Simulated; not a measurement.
Single-point calculation, with input and output: C₂H₂Ga

The run: single-point calculation of C₂H₂Ga, multiplicity 2, SMILES C#[C][GaH]. Method and program: UKS wB97M-V/def2-TZVPP.

The geometry is a minimum found at another level. The geometry comes from this level: PBE0-D4/def2-TZVP.

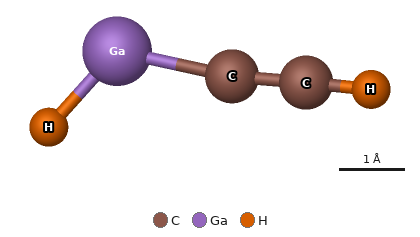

Figure 1. The structure as given in the input (ball-and-stick view, seen at an oblique angle). Sticks mark near contacts.

### Input
```yaml
crystal:
  periodic: [false, false, false]
  atoms:
    - {symbol: C, position_ang: [0.266070, -1.453707, 0.008666]}
    - {symbol: C, position_ang: [0.179630, -0.244912, 0.000158]}
    - {symbol: Ga, position_ang: [0.282207, 1.677575, -0.016235]}
    - {symbol: H, position_ang: [0.320601, -2.518882, 0.016338]}
    - {symbol: H, position_ang: [-1.048507, 2.539936, -0.008927]}
basis:
  gaussian: {orbitals: def2-TZVPP}
magnetization: {spin_polarized: true, initial_magnetization: 1}
hamiltonian: {xc: {name: wB97M-V}}
```

Run on 2 threads of Intel Xeon @ 2.50GHz, 11 GiB of memory available, shared host.

Command:
```bash
dft run in.yaml --threads 2 --pin off --events-out ev --progress --plain --max-ram 4352MiB
```

### Output
```
Functional definition: wB97M-V
  name "wB97M-V"
  cite "Mardirossian & Head-Gordon, J. Chem. Phys. 144, 214110 (2016) doi:10.1063/1.4952647"
  cite "Becke, J. Chem. Phys. 107, 8554 (1997) doi:10.1063/1.475007"
  cite "Vydrov & Van Voorhis, J. Chem. Phys. 133, 244103 (2010) doi:10.1063/1.3521275"
  # Of w^i u^j: cxij and so on, Table III.
  parameter omega = 0.3/bohr
  parameter cx = 0.15
  parameter cx01 = 1.007
  parameter cx10 = 0.259
  parameter css00 = 0.443
  parameter css04 = -1.437
  parameter css10 = -4.535
  parameter css20 = -3.390
  parameter css43 = 4.278
  parameter cos00 = 1.000
  parameter cos10 = 1.358
  parameter cos20 = 2.924
  parameter cos21 = -8.812
  parameter cos60 = -1.390
  parameter cos61 = 9.142
  parameter b = 6.0
  parameter c = 0.01
  gx(w, u) = 1 - cx + cx01*u + cx10*w
  gss(w, u) = css00 + css04*u^4 + css10*w + css20*w^2 + css43*w^4*u^3
  gos(w, u) = cos00 + cos10*w + (cos20 + cos21*u)*w^2 + (cos60 + cos61*u)*w^6
  exchange = spin_sum(e_x_unif_sr(omega)*gx(b97_w, b97_u_x)) + cx*exact_x_sr(omega) + exact_x_lr(omega)
  correlation = spin_sum(e_c_pw_mod_same_spin*gss(b97_w, b97_u_same))
      + integral(e_c_pw_mod_opposite_spin*gos(b97_w_opposite, b97_u_opposite)) + vv10(b, c)
881 factors; their error is unknown
200 factors; integrals over basis functions are off by at most 9.1e-6 eV
mean field evaluation 1: about -54473.0262 eV, gradient 3.3e1 eV
mean field evaluation 2: about -54473.9530 eV, gradient 3.1e1 eV
mean field evaluation 4: about -54478.2469 eV, gradient 2.4e0 eV
mean field evaluation 8: about -54478.3925 eV, gradient 2.0e-1 eV
mean field evaluation 16: about -54478.3928 eV, gradient 6.9e-4 eV
mean field -54478.39277958 eV, -2002.0440078687 hartree, gradient 3.6e-5 eV, S^2 0.752791; 0 other end points of the search recorded, 0 dependent functions left out
reference -54478.39282023 eV, -2002.0440093625 hartree; 23, 22 occupied and 115, 116 virtual orbitals, 881 factors
Total energy: -54478.39282023 eV, -2002.0440093625 hartree
```

### Results in brief

- outcome: converged
- total energy: −54478.3928 eV
- ⟨S²⟩: 0.753
- SCF solution under orbital rotations: stable
- wall time: 12 s (CPU time 22 s)
- peak memory: 0.46 GiB
